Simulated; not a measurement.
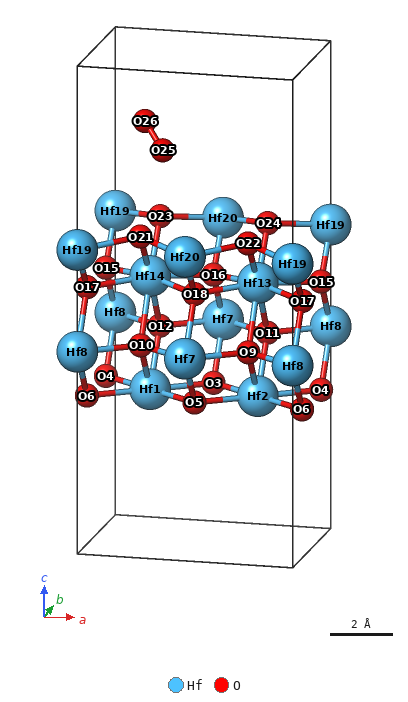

*The structure as given in the input (ball-and-stick view of the cell of the calculation, with the vacuum cut short, seen slightly off an axis; atoms are numbered from 1 in the order of the input). An atom can appear more than once, as a periodic image.*

Run report: Hf$_{4}$O$_{9}$, geometry relaxation (part 1 of 6)

Hf$_{4}$O$_{9}$ (slab, 26 atoms in the cell), computed with DFT PBE+D3(BJ), scalar-relativistic, plane waves, PAW, spin-polarised.

The structure derives from an entry of the Crystallography Open Database. The input holds or restrains some coordinates. Forces given for the steps count only the free coordinates. It belongs to a series of runs on one base structure; here: 1 O2 a cell, tilted, over a bridge O-Hf site. Figures and captions count atoms from 1; the log counts them from 0 in places.

## What the program printed
```
Engine: dft, x86_64-unknown-linux-gnu
Pseudopotentials: kind: paw
Pseudopotential: Hf, paw, valence charge 26, recommended cutoff 420 eV (normal), Hf.paw
Pseudopotential: O, paw, valence charge 6, recommended cutoff 420 eV (normal), O.paw
Functional definition: PBE
  parameter kappa = 0.804
  parameter beta = 0.06672455060314922
  exchange = pbe_x(kappa = kappa, mu = beta*pi^2/3)
  correlation = pbe_c(beta = beta)
Crystal: 26 atoms, lattice volume = 879.127 Å³
Basis set: ecut = 420 eV, 17179 PW (Γ), exchange–correlation on 96×72×324 points (8 copies of the dense FFT grid, shifted against one another)
Bands: 191, of which v1, the nominal top of the filled ones, is band 158 counted from 1 (157 counted from 0)
Symmetry: 1 space group operations
k-points: 4 of 6 (time reversal used)
Non-local potential: Hf, projectors of the file, l = 0: 3, l = 1: 2, l = 2: 2, l = 3: 3
Non-local potential: O, projectors of the file, l = 0: 2, l = 1: 2, l = 2: 1
PAW form: soft (Blöchl's): semilocal exchange-correlation on the pseudo side does not see the compensation charge
PAW one-centre angular grid: Hf, 590 points (default); XC on 64 Gauss nodes
PAW one-centre angular grid: O, 110 points (default); XC on 64 Gauss nodes
Initial density: superposition of atomic densities (neutral atoms: chi_scale 0, normalization atom)
Starting moments: Σ|m| = 2 μB on 1 of 26 sites
Initial wavefunctions: pseudopotential atomic-orbital guess
Functional: x = pbe(κ = 0.804, μ = 0.2195149727645171), c = pbe(β = 0.06672455060314922)
SCF iter   1: F=—  HF=-136056.249944 eV  |F-HF|=—  |Δ(HF+E_count)|=         —  Δρ=5.99e-2 (↑5.99e-2 ↓5.77e-2)  dr2=1.37e2  dr2_m=8.68e-1  M=2.000 μB ∫|m|=2.032 μB  β_m=1.00  ethr=3.10e-3  p=-0.000 e·Å  D=-1.58e-6 V/Å  ΔV_dip=0.00 eV  dr2_dipole=6.11e-2  V_vac-E_F(+/−)=6.12/6.12 eV  ⟨swp⟩=6.5  Hψ=5656  notcnv=0  defer=62
Mixer restart at iter 1: flushing history
efield: sawtooth ramp at fractional position 0.0042 (placed from the atoms, in the widest stretch of the axis that holds none; the zero of the levels goes with the place), width 0.0400; the density the first Hamiltonian is built on has a dipole p = -0.000 e·Å; the dipole correction subtracts the counter field D = -1.58e-6 V/Å, which shifts the + side's vacuum level by +0.00 eV against the − side's; the planar-averaged density in the ramp window peaks in size at 4.8e-6 e/Å³
preconditioner: auto → Resta (q_TF=auto, 2.301 Å⁻¹)  ε∞=2.5  [insulator: Δε(μ)=1.900 eV  Ē_g=17.796 eV  σ=0.050 eV  W_gap=1.00  n_scr=182 (ndim 8)  ℏωp=21.7 eV  f_vac=0.612  D(μ)=0.00/eV (n_scr^D=0)  ε∞_Penn≈2.5  vacuum switching on, ρ_ref=2.3e-2 e/Å³]
spin=Collinear: Resta preconditioning applied to the charge; magnetization (m = ρ↑ − ρ↓) channel mixes plain (no charge-response kernel on spin).
SCF iter   2: F=—  HF=-136021.277590 eV  |F-HF|=—  |Δ(HF+E_count)|=    3.50e1  Δρ=1.96e-2 (↑1.93e-2 ↓1.96e-2)  dr2=1.81e1  dr2_m=1.10e-1  M=2.000 μB ∫|m|=2.047 μB  β_m=1.00  ethr=3.10e-3  p=-0.184 e·Å  D=-3.79e-2 V/Å  ΔV_dip=0.92 eV  dr2_dipole=5.63e-5  V_vac-E_F(+/−)=5.72/4.81 eV  ⟨swp⟩=3.0  Hψ=3248  notcnv=0  defer=224  κ⁻¹=1.0e0(r=1)
SCF iter   3: F=—  HF=-136017.607563 eV  |F-HF|=—  |Δ(HF+E_count)|=    3.67e0  Δρ=1.28e-2 (↑1.25e-2 ↓1.28e-2)  dr2=2.92e0  dr2_m=7.18e-3  M=2.000 μB ∫|m|=2.053 μB  β_m=1.00  ethr=3.10e-3  p=-0.204 e·Å  D=-4.20e-2 V/Å  ΔV_dip=1.01 eV  dr2_dipole=8.22e-3  V_vac-E_F(+/−)=5.17/4.15 eV  ⟨swp⟩=3.2  Hψ=2601  notcnv=0  defer=217  κ⁻¹=1.4e-2(r=2)
SCF iter   4: F=—  HF=-136017.604260 eV  |F-HF|=—  |Δ(HF+E_count)|=   3.30e-3  Δρ=6.01e-3 (↑4.31e-3 ↓6.01e-3)  dr2=1.42e0  dr2_m=2.97e-2  M=1.765 μB ∫|m|=1.818 μB  β_m=1.00  ethr=9.25e-4  p=-0.104 e·Å  D=-2.15e-2 V/Å  ΔV_dip=0.52 eV  dr2_dipole=4.96e-1  V_vac-E_F(+/−)=4.76/4.24 eV  ⟨swp⟩=2.8  Hψ=2824  notcnv=0  defer=217  κ⁻¹=7.0e-3(r=3)
SCF iter   5: F=—  HF=-136017.620781 eV  |F-HF|=—  |Δ(HF+E_count)|=   1.65e-2  Δρ=3.87e-3 (↑3.77e-3 ↓3.87e-3)  dr2=5.54e-1  dr2_m=6.15e-3  M=2.000 μB ∫|m|=2.045 μB  β_m=0.30  ethr=4.50e-4  p=-0.217 e·Å  D=-4.47e-2 V/Å  ΔV_dip=1.08 eV  dr2_dipole=1.25e-2  V_vac-E_F(+/−)=5.01/3.93 eV  ⟨swp⟩=2.6  Hψ=1766  notcnv=0  defer=211
density mixer auto → msr1: gapped (density of states about μ 0.02 of a free-electron gas's, 182 screened modes)
SCF iter   6: F=—  HF=-136017.697320 eV  |F-HF|=—  |Δ(HF+E_count)|=   7.65e-2  Δρ=5.40e-3 (↑2.82e-3 ↓5.40e-3)  dr2=1.48e0  dr2_m=4.55e-2  M=1.680 μB ∫|m|=1.734 μB  β_m=0.14  ethr=1.75e-4  p=-0.243 e·Å  D=-5.00e-2 V/Å  ΔV_dip=1.21 eV  dr2_dipole=5.64e-1  V_vac-E_F(+/−)=4.67/3.46 eV  ⟨swp⟩=2.6  Hψ=2686  notcnv=0  defer=210  recentre
SCF iter   7: F=—  HF=-136017.659316 eV  |F-HF|=—  |Δ(HF+E_count)|=         —  Δρ=3.25e-3 (↑2.94e-3 ↓3.25e-3)  dr2=3.69e-1  dr2_m=8.82e-3  M=2.000 μB ∫|m|=2.044 μB  β_m=0.32  ethr=1.75e-4  p=-0.267 e·Å  D=-5.50e-2 V/Å  ΔV_dip=1.33 eV  dr2_dipole=2.73e-2  V_vac-E_F(+/−)=5.06/3.73 eV  ⟨swp⟩=2.6  Hψ=2452  notcnv=0  defer=210
SCF iter   8: F=—  HF=-136017.682733 eV  |F-HF|=—  |Δ(HF+E_count)|=   2.34e-2  Δρ=2.26e-3 (↑1.54e-3 ↓2.26e-3)  dr2=1.87e-1  dr2_m=8.33e-3  M=2.000 μB ∫|m|=2.044 μB  β_m=0.40  ethr=1.17e-4  p=-0.319 e·Å  D=-6.57e-2 V/Å  ΔV_dip=1.59 eV  dr2_dipole=4.65e-2  V_vac-E_F(+/−)=5.06/3.48 eV  ⟨swp⟩=2.0  Hψ=2358  notcnv=0  defer=210
SCF iter   9: F=—  HF=-136017.686811 eV  |F-HF|=—  |Δ(HF+E_count)|=         —  Δρ=1.70e-3 (↑7.31e-4 ↓1.70e-3)  dr2=1.32e-1  dr2_m=5.29e-3  M=2.000 μB ∫|m|=2.045 μB  β_m=0.40  ethr=5.93e-5  p=-0.344 e·Å  D=-7.08e-2 V/Å  ΔV_dip=1.71 eV  dr2_dipole=5.51e-2  V_vac-E_F(+/−)=5.06/3.35 eV  ⟨swp⟩=2.0  Hψ=1980  notcnv=0  defer=215
SCF iter  10: F=—  HF=-136017.679540 eV  |F-HF|=—  |Δ(HF+E_count)|=   7.27e-3  Δρ=1.51e-3 (↑5.86e-4 ↓1.51e-3)  dr2=1.09e-1  dr2_m=4.06e-3  M=2.000 μB ∫|m|=2.044 μB  β_m=0.70  ethr=4.17e-5  p=-0.334 e·Å  D=-6.88e-2 V/Å  ΔV_dip=1.66 eV  dr2_dipole=5.01e-2  V_vac-E_F(+/−)=5.02/3.35 eV  ⟨swp⟩=1.0  Hψ=1528  notcnv=0  defer=221
SCF iter  11: F=—  HF=-136017.664847 eV  |F-HF|=—  |Δ(HF+E_count)|=   1.47e-2  Δρ=1.15e-3 (↑4.28e-4 ↓1.15e-3)  dr2=6.62e-2  dr2_m=2.20e-3  M=1.997 μB ∫|m|=2.041 μB  β_m=0.85  ethr=3.45e-5  p=-0.290 e·Å  D=-5.96e-2 V/Å  ΔV_dip=1.44 eV  dr2_dipole=3.08e-2  V_vac-E_F(+/−)=4.90/3.46 eV  ⟨swp⟩=1.5  Hψ=1572  notcnv=0  defer=225
SCF iter  12: F=—  HF=-136017.661750 eV  |F-HF|=—  |Δ(HF+E_count)|=   3.10e-3  Δρ=7.37e-4 (↑2.55e-4 ↓7.37e-4)  dr2=2.34e-2  dr2_m=1.03e-3  M=1.913 μB ∫|m|=1.958 μB  β_m=0.66  ethr=2.09e-5  p=-0.248 e·Å  D=-5.10e-2 V/Å  ΔV_dip=1.23 eV  dr2_dipole=1.06e-2  V_vac-E_F(+/−)=4.74/3.51 eV  ⟨swp⟩=2.1  Hψ=1900  notcnv=0  defer=210
SCF iter  13: F=—  HF=-136017.661646 eV  |F-HF|=—  |Δ(HF+E_count)|=   1.04e-4  Δρ=1.68e-4 (↑3.81e-5 ↓1.68e-4)  dr2=3.48e-4  dr2_m=6.82e-5  M=1.947 μB ∫|m|=1.992 μB  β_m=0.83  ethr=7.39e-6  p=-0.261 e·Å  D=-5.37e-2 V/Å  ΔV_dip=1.30 eV  dr2_dipole=1.01e-4  V_vac-E_F(+/−)=4.79/3.50 eV  ⟨swp⟩=2.0  Hψ=1743  notcnv=0  defer=210
SCF iter  14: F=—  HF=-136019.499758 eV  |F-HF|=—  |Δ(HF+E_count)|=         —  Δρ=3.35e-2 (↑2.95e-2 ↓3.35e-2)  dr2=1.89e0  dr2_m=7.89e0  M=-1.600 μB ∫|m|=1.602 μB  β_m=1.00  ethr=1.10e-7  p=-0.262 e·Å  D=-5.39e-2 V/Å  ΔV_dip=1.30 eV  dr2_dipole=9.34e-1  V_vac-E_F(+/−)=4.93/3.63 eV  ⟨swp⟩=2.8  Hψ=2723  notcnv=0  defer=210
Mixer restart at iter 14: flushing history
SCF iter  15: F=—  HF=-136021.918546 eV  |F-HF|=—  |Δ(HF+E_count)|=    2.42e0  Δρ=3.68e-2 (↑1.93e-2 ↓3.68e-2)  dr2=1.94e2  dr2_m=1.13e0  M=0.000 μB ∫|m|=0.118 μB  β_m=0.83  ethr=1.58e-5  p=-1.916 e·Å  D=-3.94e-1 V/Å  ΔV_dip=9.53 eV  dr2_dipole=1.29e2  V_vac-E_F(+/−)=10.23/0.70 eV  ⟨swp⟩=6.6  Hψ=5295  notcnv=0  defer=211
SCF iter  16: F=—  HF=-139476.004197 eV  |F-HF|=—  |Δ(HF+E_count)|=    3.45e3  Δρ=5.42e-1 (↑5.42e-1 ↓5.41e-1)  dr2=2.14e5  dr2_m=5.73e-2  M=-0.129 μB ∫|m|=0.877 μB  β_m=0.05  ethr=1.58e-5  p=13.516 e·Å  D=2.78e0 V/Å  ΔV_dip=-67.20 eV  dr2_dipole=2.55e5  V_vac-E_F(+/−)=-21.42/45.78 eV  ⟨swp⟩=46.0  Hψ=83078  notcnv=478  defer=260  recentre
SCF iter  17: F=—  HF=-136018.874051 eV  |F-HF|=—  |Δ(HF+E_count)|=    3.46e3  Δρ=3.23e-2 (↑1.32e-2 ↓3.23e-2)  dr2=1.02e2  dr2_m=1.05e0  M=-0.000 μB ∫|m|=0.096 μB  β_m=0.08  ethr=1.58e-5  p=-1.827 e·Å  D=-3.76e-1 V/Å  ΔV_dip=9.09 eV  dr2_dipole=6.61e1  V_vac-E_F(+/−)=10.51/1.44 eV  ⟨swp⟩=24.9  Hψ=29943  notcnv=0  defer=215
SCF iter  18: F=—  HF=-136018.676952 eV  |F-HF|=—  |Δ(HF+E_count)|=   1.97e-1  Δρ=2.39e-2 (↑1.24e-2 ↓2.39e-2)  dr2=8.63e1  dr2_m=4.25e-1  M=-0.336 μB ∫|m|=0.375 μB  β_m=0.06  ethr=1.58e-5  p=-1.982 e·Å  D=-4.08e-1 V/Å  ΔV_dip=9.85 eV  dr2_dipole=6.15e1  V_vac-E_F(+/−)=11.25/1.43 eV  ⟨swp⟩=6.6  Hψ=5144  notcnv=0  defer=214
SCF iter  19: F=—  HF=-136019.658243 eV  |F-HF|=—  |Δ(HF+E_count)|=   9.81e-1  Δρ=9.34e-3 (↑8.94e-3 ↓9.34e-3)  dr2=7.44e0  dr2_m=4.07e-1  M=-1.771 μB ∫|m|=1.793 μB  β_m=0.12  ethr=1.58e-5  p=-1.978 e·Å  D=-4.07e-1 V/Å  ΔV_dip=9.83 eV  dr2_dipole=4.77e0  V_vac-E_F(+/−)=12.10/2.33 eV  ⟨swp⟩=14.2  Hψ=7438  notcnv=0  defer=215
SCF iter  20: F=—  HF=-136019.098613 eV  |F-HF|=—  |Δ(HF+E_count)|=   5.60e-1  Δρ=1.14e-2 (↑9.08e-3 ↓1.14e-2)  dr2=2.21e1  dr2_m=3.60e-2  M=-1.178 μB ∫|m|=1.201 μB  β_m=0.04  ethr=1.58e-5  p=-1.887 e·Å  D=-3.88e-1 V/Å  ΔV_dip=9.38 eV  dr2_dipole=1.56e1  V_vac-E_F(+/−)=11.31/1.98 eV  ⟨swp⟩=9.5  Hψ=5593  notcnv=0  defer=211  recentre
SCF iter  21: F=—  HF=-136019.101952 eV  |F-HF|=—  |Δ(HF+E_count)|=   3.34e-3  Δρ=7.73e-3 (↑6.23e-3 ↓7.73e-3)  dr2=2.22e0  dr2_m=3.18e-1  M=-1.995 μB ∫|m|=2.020 μB  β_m=0.09  ethr=1.58e-5  p=-1.916 e·Å  D=-3.94e-1 V/Å  ΔV_dip=9.52 eV  dr2_dipole=1.05e0  V_vac-E_F(+/−)=11.99/2.53 eV  ⟨swp⟩=11.9  Hψ=6278  notcnv=0  defer=221
SCF iter  22: F=—  HF=-136018.953995 eV  |F-HF|=—  |Δ(HF+E_count)|=   1.48e-1  Δρ=6.51e-3 (↑4.41e-3 ↓6.51e-3)  dr2=1.70e0  dr2_m=1.52e-1  M=-2.000 μB ∫|m|=2.032 μB  β_m=0.14  ethr=1.58e-5  p=-1.911 e·Å  D=-3.93e-1 V/Å  ΔV_dip=9.50 eV  dr2_dipole=6.17e-1  V_vac-E_F(+/−)=12.44/3.01 eV  ⟨swp⟩=11.8  Hψ=5719  notcnv=0  defer=238
SCF iter  23: F=—  HF=-136018.726223 eV  |F-HF|=—  |Δ(HF+E_count)|=   2.28e-1  Δρ=6.34e-3 (↑2.56e-3 ↓6.34e-3)  dr2=1.26e0  dr2_m=1.19e-1  M=-2.000 μB ∫|m|=2.034 μB  β_m=0.09  ethr=1.58e-5  p=-1.880 e·Å  D=-3.87e-1 V/Å  ΔV_dip=9.35 eV  dr2_dipole=6.82e-1  V_vac-E_F(+/−)=12.62/3.35 eV  ⟨swp⟩=6.2  Hψ=4055  notcnv=0  defer=231
SCF iter  24: F=—  HF=-136018.404314 eV  |F-HF|=—  |Δ(HF+E_count)|=   3.22e-1  Δρ=3.37e-3 (↑1.92e-3 ↓3.37e-3)  dr2=8.19e-1  dr2_m=3.83e-2  M=-2.000 μB ∫|m|=2.038 μB  β_m=0.25  ethr=1.58e-5  p=-1.595 e·Å  D=-3.28e-1 V/Å  ΔV_dip=7.93 eV  dr2_dipole=4.66e-1  V_vac-E_F(+/−)=11.25/3.37 eV  ⟨swp⟩=5.0  Hψ=3976  notcnv=0  defer=231
SCF iter  25: F=—  HF=-136017.989366 eV  |F-HF|=—  |Δ(HF+E_count)|=   4.15e-1  Δρ=2.62e-3 (↑1.83e-3 ↓2.62e-3)  dr2=6.12e-1  dr2_m=4.50e-3  M=-2.000 μB ∫|m|=2.046 μB  β_m=0.43  ethr=1.58e-5  p=-0.880 e·Å  D=-1.81e-1 V/Å  ΔV_dip=4.37 eV  dr2_dipole=6.99e-2  V_vac-E_F(+/−)=7.66/3.31 eV  ⟨swp⟩=8.2  Hψ=4596  notcnv=0  defer=231
SCF iter  26: F=—  HF=-136017.694579 eV  |F-HF|=—  |Δ(HF+E_count)|=   2.95e-1  Δρ=2.37e-3 (↑1.04e-3 ↓2.37e-3)  dr2=1.53e-1  dr2_m=8.82e-3  M=-2.000 μB ∫|m|=2.049 μB  β_m=0.46  ethr=1.58e-5  p=-0.291 e·Å  D=-5.98e-2 V/Å  ΔV_dip=1.44 eV  dr2_dipole=6.44e-3  V_vac-E_F(+/−)=4.99/3.55 eV  ⟨swp⟩=7.4  Hψ=3711  notcnv=0  defer=228
SCF iter  27: F=—  HF=-136017.671233 eV  |F-HF|=—  |Δ(HF+E_count)|=   2.33e-2  Δρ=4.37e-3 (↑4.37e-3 ↓1.92e-3)  dr2=6.01e-1  dr2_m=4.25e-2  M=-1.782 μB ∫|m|=1.832 μB  β_m=0.50  ethr=1.58e-5  p=-0.205 e·Å  D=-4.22e-2 V/Å  ΔV_dip=1.02 eV  dr2_dipole=2.67e-1  V_vac-E_F(+/−)=4.54/3.52 eV  ⟨swp⟩=10.1  Hψ=4652  notcnv=0  defer=217  recentre
SCF iter  28: F=—  HF=-136017.674718 eV  |F-HF|=—  |Δ(HF+E_count)|=   3.48e-3  Δρ=1.05e-3 (↑1.04e-3 ↓1.05e-3)  dr2=8.67e-2  dr2_m=1.11e-3  M=-2.000 μB ∫|m|=2.046 μB  β_m=0.51  ethr=1.58e-5  p=-0.293 e·Å  D=-6.04e-2 V/Å  ΔV_dip=1.46 eV  dr2_dipole=2.05e-2  V_vac-E_F(+/−)=4.96/3.50 eV  ⟨swp⟩=6.2  Hψ=3417  notcnv=0  defer=214
SCF iter  29: F=—  HF=-136017.670600 eV  |F-HF|=—  |Δ(HF+E_count)|=   4.12e-3  Δρ=1.24e-3 (↑1.24e-3 ↓4.94e-4)  dr2=8.00e-2  dr2_m=2.63e-3  M=-2.000 μB ∫|m|=2.044 μB  β_m=0.52  ethr=1.58e-5  p=-0.299 e·Å  D=-6.15e-2 V/Å  ΔV_dip=1.49 eV  dr2_dipole=3.44e-2  V_vac-E_F(+/−)=4.93/3.45 eV  ⟨swp⟩=4.6  Hψ=2484  notcnv=0  defer=215
SCF iter  30: F=—  HF=-136017.666775 eV  |F-HF|=—  |Δ(HF+E_count)|=   3.83e-3  Δρ=1.24e-3 (↑1.24e-3 ↓4.66e-4)  dr2=7.22e-2  dr2_m=2.89e-3  M=-1.999 μB ∫|m|=2.043 μB  β_m=0.55  ethr=1.58e-5  p=-0.291 e·Å  D=-5.99e-2 V/Å  ΔV_dip=1.45 eV  dr2_dipole=3.31e-2  V_vac-E_F(+/−)=4.90/3.46 eV  ⟨swp⟩=2.9  Hψ=1585  notcnv=0  defer=206
SCF iter  31: F=—  HF=-136017.662627 eV  |F-HF|=—  |Δ(HF+E_count)|=   4.15e-3  Δρ=8.00e-4 (↑8.00e-4 ↓3.11e-4)  dr2=3.14e-2  dr2_m=1.10e-3  M=-1.982 μB ∫|m|=2.027 μB  β_m=0.53  ethr=1.58e-5  p=-0.275 e·Å  D=-5.66e-2 V/Å  ΔV_dip=1.37 eV  dr2_dipole=1.45e-2  V_vac-E_F(+/−)=4.85/3.48 eV  ⟨swp⟩=2.1  Hψ=1595  notcnv=0  defer=206
SCF iter  32: F=—  HF=-136017.661658 eV  |F-HF|=—  |Δ(HF+E_count)|=         —  Δρ=1.33e-4 (↑1.33e-4 ↓7.06e-5)  dr2=1.00e-3  dr2_m=1.87e-5  M=-1.951 μB ∫|m|=1.996 μB  ethr=9.93e-6  p=-0.263 e·Å  D=-5.42e-2 V/Å  ΔV_dip=1.31 eV  dr2_dipole=4.80e-4  V_vac-E_F(+/−)=4.80/3.49 eV  ⟨swp⟩=2.1  Hψ=1682  notcnv=0  defer=206
Mixer restart at iter 32: flushing history
SCF iter  33: F=—  HF=-136017.661719 eV  |F-HF|=—  |Δ(HF+E_count)|=         —  Δρ=2.15e-4 (↑1.05e-4 ↓2.15e-4)  dr2=1.96e-3  dr2_m=6.95e-5  M=1.953 μB ∫|m|=1.998 μB  β_m=0.53  ethr=1.10e-7  p=-0.262 e·Å  D=-5.39e-2 V/Å  ΔV_dip=1.30 eV  dr2_dipole=7.88e-4  V_vac-E_F(+/−)=4.80/3.50 eV  ⟨swp⟩=4.0  Hψ=2928  notcnv=0  defer=210
SCF iter  34: F=—  HF=-136017.662728 eV  |F-HF|=—  |Δ(HF+E_count)|=   1.01e-3  Δρ=1.37e-3 (↑5.54e-4 ↓1.37e-3)  dr2=9.93e-2  dr2_m=2.99e-3  M=1.878 μB ∫|m|=1.924 μB  β_m=0.30  ethr=1.10e-7  p=-0.236 e·Å  D=-4.86e-2 V/Å  ΔV_dip=1.17 eV  dr2_dipole=4.69e-2  V_vac-E_F(+/−)=4.69/3.52 eV  ⟨swp⟩=3.0  Hψ=3503  notcnv=0  defer=210  recentre
SCF iter  35: F=—  HF=-136017.661665 eV  |F-HF|=—  |Δ(HF+E_count)|=   1.06e-3  Δρ=1.03e-4 (↑3.57e-5 ↓1.03e-4)  dr2=3.01e-4  dr2_m=2.32e-5  M=1.948 μB ∫|m|=1.993 μB  β_m=0.33  ethr=1.10e-7  p=-0.260 e·Å  D=-5.35e-2 V/Å  ΔV_dip=1.29 eV  dr2_dipole=1.29e-4  V_vac-E_F(+/−)=4.79/3.50 eV  ⟨swp⟩=3.0  Hψ=3507  notcnv=0  defer=210
SCF iter  36: F=—  HF=-136017.661659 eV  |F-HF|=—  |Δ(HF+E_count)|=   5.94e-6  Δρ=7.09e-5 (↑2.49e-5 ↓7.09e-5)  dr2=8.04e-5  dr2_m=1.15e-5  M=1.943 μB ∫|m|=1.988 μB  β_m=0.51  ethr=9.51e-8  p=-0.258 e·Å  D=-5.32e-2 V/Å  ΔV_dip=1.28 eV  dr2_dipole=3.41e-5  V_vac-E_F(+/−)=4.78/3.50 eV  ⟨swp⟩=2.0  Hψ=2000  notcnv=0  defer=210
SCF iter  37: F=—  HF=-136017.661667 eV  |F-HF|=—  |Δ(HF+E_count)|=   7.65e-6  Δρ=4.39e-5 (↑1.42e-5 ↓4.39e-5)  dr2=1.59e-5  dr2_m=3.78e-6  M=1.945 μB ∫|m|=1.990 μB  β_m=0.46  ethr=2.55e-8  p=-0.259 e·Å  D=-5.34e-2 V/Å  ΔV_dip=1.29 eV  dr2_dipole=2.55e-6  V_vac-E_F(+/−)=4.79/3.50 eV  ⟨swp⟩=2.0  Hψ=2313  notcnv=0  defer=210
SCF iter  38: F=—  HF=-136017.661676 eV  |F-HF|=—  |Δ(HF+E_count)|=   9.86e-6  Δρ=8.44e-5 (↑3.05e-5 ↓8.44e-5)  dr2=3.51e-4  dr2_m=1.21e-5  M=1.949 μB ∫|m|=1.994 μB  β_m=0.58  ethr=5.03e-9  p=-0.260 e·Å  D=-5.35e-2 V/Å  ΔV_dip=1.29 eV  dr2_dipole=1.62e-4  V_vac-E_F(+/−)=4.79/3.50 eV  ⟨swp⟩=2.5  Hψ=2710  notcnv=0  defer=210  recentre
SCF iter  39: F=—  HF=-136017.661673 eV  |F-HF|=—  |Δ(HF+E_count)|=   3.12e-6  Δρ=3.83e-5 (↑1.58e-5 ↓3.83e-5)  dr2=5.32e-5  dr2_m=2.39e-6  M=1.943 μB ∫|m|=1.988 μB  β_m=0.49  ethr=5.03e-9  p=-0.259 e·Å  D=-5.34e-2 V/Å  ΔV_dip=1.29 eV  dr2_dipole=2.09e-5  V_vac-E_F(+/−)=4.79/3.50 eV  ⟨swp⟩=3.0  Hψ=2707  notcnv=0  defer=210
SCF iter  40: F=—  HF=-136017.661675 eV  |F-HF|=—  |Δ(HF+E_count)|=   1.18e-6  Δρ=4.82e-5 (↑1.74e-5 ↓4.82e-5)  dr2=1.10e-4  dr2_m=3.86e-6  M=1.942 μB ∫|m|=1.987 μB  β_m=0.42  ethr=5.03e-9  p=-0.259 e·Å  D=-5.33e-2 V/Å  ΔV_dip=1.29 eV  dr2_dipole=5.04e-5  V_vac-E_F(+/−)=4.79/3.50 eV  ⟨swp⟩=25.0  Hψ=15957  notcnv=0
```

The PBE+D3(BJ) relaxation behind this (26 atoms in its input) took 11 min of wall time on 4 threads of Intel Xeon 6975P-C (Granite Rapids), with a peak memory of 3.7 GiB. Launch command: `dft run input.yaml --threads 4 --pin off --max-ram 10240MiB --backend cpu --events-out ev --progress --plain --runs-dir out`. The host was shared, so the time is rough. The program was a development build.
